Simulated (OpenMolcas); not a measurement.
## Multiconfigurational calculation for Ni⁵⁺

Ni⁵⁺. Computed at this level: state-averaged SS-CASPT2, IPEA shift 0.5, imaginary shift 0.1 hartree, closed shells 3s 3p correlated, active space 5 electrons in the shell 3d, basis ANO-RCC-VDZP, DKH2 scalar Hamiltonian, spin-orbit coupling by RASSI with atomic mean-field integrals (OpenMolcas).

### Input file
```
&GATEWAY
Coord
1

Ni 0.0 0.0 0.0
Basis=ANO-RCC-VDZP
Group=XYZ
NoMove
AngMom=0.0 0.0 0.0
AMFI
&SEWARD
&RASSCF
FileOrb=start.orb
Symmetry=1
Spin=6
nActEl=5 0 0
Inactive=3 6
Ras2=5 0
CIRoot=1 1 1
SDav=1
CIMx=300
Iter=120 100
PrWF=0.3
OrbListing=Nothing
MaxOrb=0
Atom
>>> COPY $Project.JobIph JOB001
&RASSCF
FileOrb=start.orb
Symmetry=1
Spin=4
nActEl=5 0 0
Inactive=3 6
Ras2=5 0
CIRoot=24 24 1
SDav=24
CIMx=300
Iter=120 100
PrWF=0.3
OrbListing=Nothing
MaxOrb=0
Atom
>>> COPY $Project.JobIph JOB002
&RASSCF
FileOrb=start.orb
Symmetry=1
Spin=2
nActEl=5 0 0
Inactive=3 6
Ras2=5 0
CIRoot=75 75 1
SDav=75
CIMx=300
Iter=120 100
PrWF=0.3
OrbListing=Nothing
MaxOrb=0
Atom
>>> COPY $Project.JobIph JOB003
&RASSI
NrOfJobIphs=3 1 24 75
1
1 2 3 4 5 6 7 8 9 10 11 12 13 14 15 16 17 18 19 20 21 22 23 24
1 2 3 4 5 6 7 8 9 10 11 12 13 14 15 16 17 18 19 20 21 22 23 24 25 26 27
28 29 30 31 32 33 34 35 36 37 38 39 40 41 42 43 44 45 46 47 48 49 50 51
52 53 54 55 56 57 58 59 60 61 62 63 64 65 66 67 68 69 70 71 72 73 74 75
IphNames
JOB001
JOB002
JOB003
EJob
SpinOrbit
DIPRint=1.0
SOCoupling=1000.0
Subsets=2
MEES
Property=10
'ANGMOM' 1 'ANGMOM' 2 'ANGMOM' 3 'MLTPL  1' 1 'MLTPL  1' 2 'MLTPL  1' 3
'AMFI' 1 'AMFI' 2 'AMFI' 3 'MLTPL  2' 6
SOProperty=3
'ANGMOM' 1 'ANGMOM' 2 'ANGMOM' 3
>>> COPY JOB001 $Project.JobIph
&CASPT2
Multistate=1 1
Frozen=2 3
IPEA=0.5
Imaginary=0.1
MaxIter=60
WThr=0.0 0.3 0.05
PrWF=0.5
NoMix
>>> COPY JOB002 $Project.JobIph
&CASPT2
Multistate=24 1 2 3 4 5 6 7 8 9 10 11 12 13 14 15 16 17 18 19 20 21 22
23 24
Frozen=2 3
IPEA=0.5
Imaginary=0.1
MaxIter=60
WThr=0.0 0.3 0.05
PrWF=0.5
NoMix
>>> COPY JOB003 $Project.JobIph
&CASPT2
Multistate=75 1 2 3 4 5 6 7 8 9 10 11 12 13 14 15 16 17 18 19 20 21 22
23 24 25 26 27 28 29 30 31 32 33 34 35 36 37 38 39 40 41 42 43 44 45 46
47 48 49 50 51 52 53 54 55 56 57 58 59 60 61 62 63 64 65 66 67 68 69 70
71 72 73 74 75
NoMult
Frozen=2 3
IPEA=0.5
Imaginary=0.1
MaxIter=60
WThr=0.0 0.3 0.05
PrWF=0.5
NoMix
```

The file start.orb holds starting orbitals from an earlier step. A driver script formed the levels outside the program, from RASSI's spin-orbit matrix and the CASPT2 energies (for multi-state variants, the effective Hamiltonian), averaged over the components of each term or state. The log and the time are those of the CASPT2 step.

Hardware: 1 CPU thread, shared host.

Command:
```bash
OMP_NUM_THREADS=1 MOLCAS_MEM=1689 MOLCAS_PROJECT=a pymolcas a.inp > a.log  # once for each step of the input, in one work folder
```

### The program's output (extracts)
```
--- CASPT2 ---
Orbital specifications:
      -----------------------

      Symmetry species                           1   2
                                                ag  au
      Frozen orbitals                            2   3
      Inactive orbitals                          1   3
      Active orbitals                            5   0
      Secondary orbitals                         7  13
      Deleted orbitals                           0   0
      Number of basis functions                 15  19
Type of calculation                        SS-CASPT2
      Fock operator                              state-specific
      IPEA shift                                 0.50
      Real shift                                 0.00
      Imaginary shift                            0.10
      The input orbitals will be transformed to quasi-canonical
Reference energy:       -1512.3025236628
      E2 (Non-variational):      -0.2363946341
      Shift correction:          -0.0000306211
      E2 (Variational):          -0.2364252553
      Total energy:           -1512.5389489180
      Residual norm:              0.0000002323
      Reference weight:           0.97468
      Contributions to the CASPT2 correlation energy
      Active & Virtual Only:         -0.0402458818
      One Inactive Excited:          -0.1266202397
      Two Inactive Excited:          -0.0695285127
::    CASPT2 Root  1     Total energy:  -1512.53894892
--- CASPT2 ---
Orbital specifications:
      -----------------------

      Symmetry species                           1   2
                                                ag  au
      Frozen orbitals                            2   3
      Inactive orbitals                          1   3
      Active orbitals                            5   0
      Secondary orbitals                         7  13
      Deleted orbitals                           0   0
      Number of basis functions                 15  19
Type of calculation                        MS-CASPT2
      Fock operator                              state-specific
      IPEA shift                                 0.50
      Real shift                                 0.00
      Imaginary shift                            0.10
      The input orbitals will be transformed to quasi-canonical
Reference energy:       -1512.0863415808
      E2 (Non-variational):      -0.2453834452
      Shift correction:          -0.0000335749
      E2 (Variational):          -0.2454170201
      Total energy:           -1512.3317586009
      Residual norm:              0.0000000915
      Reference weight:           0.97326
      Contributions to the CASPT2 correlation energy
      Active & Virtual Only:         -0.0422011160
      One Inactive Excited:          -0.1350534710
      Two Inactive Excited:          -0.0681288582
Reference energy:       -1512.0863415808
      E2 (Non-variational):      -0.2453574504
      Shift correction:          -0.0000336131
      E2 (Variational):          -0.2453910636
      Total energy:           -1512.3317326443
      Residual norm:              0.0000000926
      Reference weight:           0.97326
      Contributions to the CASPT2 correlation energy
      Active & Virtual Only:         -0.0421824911
      One Inactive Excited:          -0.1350879096
      Two Inactive Excited:          -0.0680870497
::    CASPT2 Root  1     Total energy:  -1512.33175860
::    CASPT2 Root  2     Total energy:  -1512.33173264
::    CASPT2 Root  3     Total energy:  -1512.33164154
::    CASPT2 Root  4     Total energy:  -1512.33174168
::    CASPT2 Root  5     Total energy:  -1512.33165680
::    CASPT2 Root  6     Total energy:  -1512.33166778
::    CASPT2 Root  7     Total energy:  -1512.33170012
::    CASPT2 Root  8     Total energy:  -1512.33172305
::    CASPT2 Root  9     Total energy:  -1512.33173772
::    CASPT2 Root 10     Total energy:  -1512.31194184
::    CASPT2 Root 11     Total energy:  -1512.31176081
::    CASPT2 Root 12     Total energy:  -1512.31201477
::    CASPT2 Root 13     Total energy:  -1512.29098049
::    CASPT2 Root 14     Total energy:  -1512.29105942
::    CASPT2 Root 15     Total energy:  -1512.29091370
::    CASPT2 Root 16     Total energy:  -1512.29103174
::    CASPT2 Root 17     Total energy:  -1512.29097880
::    CASPT2 Root 18     Total energy:  -1512.20095893
::    CASPT2 Root 19     Total energy:  -1512.20081506
::    CASPT2 Root 20     Total energy:  -1512.20093356
::    CASPT2 Root 21     Total energy:  -1512.20070137
::    CASPT2 Root 22     Total energy:  -1512.20099887
::    CASPT2 Root 23     Total energy:  -1512.20096173
::    CASPT2 Root 24     Total energy:  -1512.20094553
::    MS-CASPT2 Root  1     Total energy:  -1512.33232111
::    MS-CASPT2 Root  2     Total energy:  -1512.33209738
::    MS-CASPT2 Root  3     Total energy:  -1512.33196643
::    MS-CASPT2 Root  4     Total energy:  -1512.33183513
::    MS-CASPT2 Root  5     Total energy:  -1512.33178077
::    MS-CASPT2 Root  6     Total energy:  -1512.33152122
--- CASPT2 ---
Orbital specifications:
      -----------------------

      Symmetry species                           1   2
                                                ag  au
      Frozen orbitals                            2   3
      Inactive orbitals                          1   3
      Active orbitals                            5   0
      Secondary orbitals                         7  13
      Deleted orbitals                           0   0
      Number of basis functions                 15  19
Type of calculation                        SS-CASPT2
      Fock operator                              state-specific
      IPEA shift                                 0.50
      Real shift                                 0.00
      Imaginary shift                            0.10
      The input orbitals will be transformed to quasi-canonical
Reference energy:       -1511.9944167201
      E2 (Non-variational):      -0.2414840475
      Shift correction:          -0.0000318256
      E2 (Variational):          -0.2415158731
      Total energy:           -1512.2359325932
      Residual norm:              0.0000000446
      Reference weight:           0.97409
      Contributions to the CASPT2 correlation energy
      Active & Virtual Only:         -0.0390652759
      One Inactive Excited:          -0.1426258988
      Two Inactive Excited:          -0.0597928727
Reference energy:       -1511.9944167201
      E2 (Non-variational):      -0.2414565167
      Shift correction:          -0.0000317178
      E2 (Variational):          -0.2414882345
      Total energy:           -1512.2359049546
      Residual norm:              0.0000000440
      Reference weight:           0.97412
      Contributions to the CASPT2 correlation energy
      Active & Virtual Only:         -0.0390432394
      One Inactive Excited:          -0.1425880386
      Two Inactive Excited:          -0.0598252387
::    CASPT2 Root  1     Total energy:  -1512.23593259
::    CASPT2 Root  2     Total energy:  -1512.23590495
::    CASPT2 Root  3     Total energy:  -1512.23576793
::    CASPT2 Root  4     Total energy:  -1512.23581211
::    CASPT2 Root  5     Total energy:  -1512.23556659
::    CASPT2 Root  6     Total energy:  -1512.23580146
::    CASPT2 Root  7     Total energy:  -1512.23589732
::    CASPT2 Root  8     Total energy:  -1512.23574246
::    CASPT2 Root  9     Total energy:  -1512.23559540
::    CASPT2 Root 10     Total energy:  -1512.23550560
::    CASPT2 Root 11     Total energy:  -1512.23580619
::    CASPT2 Root 12     Total energy:  -1512.23598085
::    CASPT2 Root 13     Total energy:  -1512.23575644
::    CASPT2 Root 14     Total energy:  -1512.21747482
::    CASPT2 Root 15     Total energy:  -1512.21733174
::    CASPT2 Root 16     Total energy:  -1512.21745102
::    CASPT2 Root 17     Total energy:  -1512.21749794
::    CASPT2 Root 18     Total energy:  -1512.21751313
::    CASPT2 Root 19     Total energy:  -1512.20832120
::    CASPT2 Root 20     Total energy:  -1512.20826123
::    CASPT2 Root 21     Total energy:  -1512.20830391
::    CASPT2 Root 22     Total energy:  -1512.20822805
::    CASPT2 Root 23     Total energy:  -1512.20823853
::    CASPT2 Root 24     Total energy:  -1512.20808751
::    CASPT2 Root 25     Total energy:  -1512.20817158
::    CASPT2 Root 26     Total energy:  -1512.17696358
::    CASPT2 Root 27     Total energy:  -1512.17702513
::    CASPT2 Root 28     Total energy:  -1512.17672306
::    CASPT2 Root 29     Total energy:  -1512.17696081
::    CASPT2 Root 30     Total energy:  -1512.17674716
```

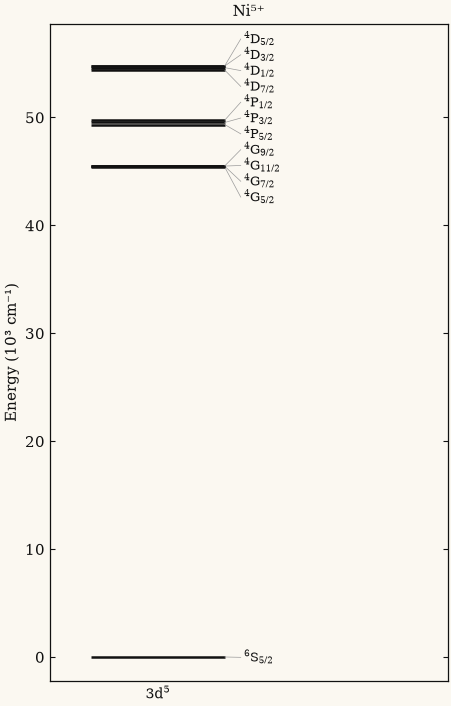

**Figure 1.** Level diagram of Ni⁵⁺. The lowest level is 3d⁵ ⁶S₅/₂. The first excited level, 3d⁵ ⁴G₅/₂, lies at 45,400 cm⁻¹. All levels drawn have even parity, so no electric dipole line joins them. The leading LS term holds 97 % of a level on average, 100 % of the ground level. The ground level has g = 2.002. Spin-orbit coupling puts the ground level 91.6 cm⁻¹ below the lowest spin-free term.

| Configuration | Level | E (cm⁻¹) | LS purity (%) |
| --- | --- | --- | --- |
| 3d⁵ | ⁶S₅/₂ | 0 | 100 |
| 3d⁵ | ⁴G₅/₂ | 45,380 | 99 |
| 3d⁵ | ⁴G₇/₂ | 45,470 | 100 |
| 3d⁵ | ⁴G₁₁/₂ | 45,500 | 100 |
| 3d⁵ | ⁴G₉/₂ | 45,520 | 100 |
| 3d⁵ | ⁴P₅/₂ | 49,340 | 91 |
| 3d⁵ | ⁴P₃/₂ | 49,540 | 93 |
| 3d⁵ | ⁴P₁/₂ | 49,760 | 98 |
| 3d⁵ | ⁴D₇/₂ | 54,380 | 99 |
| 3d⁵ | ⁴D₁/₂ | 54,620 | 98 |
| 3d⁵ | ⁴D₃/₂ | 54,780 | 93 |
| 3d⁵ | ⁴D₅/₂ | 54,810 | 92 |

### Results in brief

| quantity | value |
| --- | --- |
| outcome | converged |
| lowest level | 3d⁵ ⁶S₅/₂ |
| first excited level | 3d⁵ ⁴G₅/₂, 45,381 cm⁻¹ |
| energy of the lowest spin-free term | −1512.53895 hartree |
| energy of the lowest spin-orbit level | −1512.53937 hartree |
| CASPT2 correlation energy | −0.2364 hartree |
| largest spread among components of a term | 177.7 cm⁻¹ |
| lowest reference weight | 0.966 |
| wall time | 3.8 s |

### Notes

The components of ²F, which symmetry makes degenerate, are split by 178 cm⁻¹ in CASPT2, and those of 9 more by over 50 cm⁻¹. This is an artefact; the levels of such states rest on averages and are uncertain by about as much. The run is of multi-state type; this report uses its single-state energies. To bear in mind: small basis contracted for the neutral atom, rough for a high charge; only configurations of the active space are included.
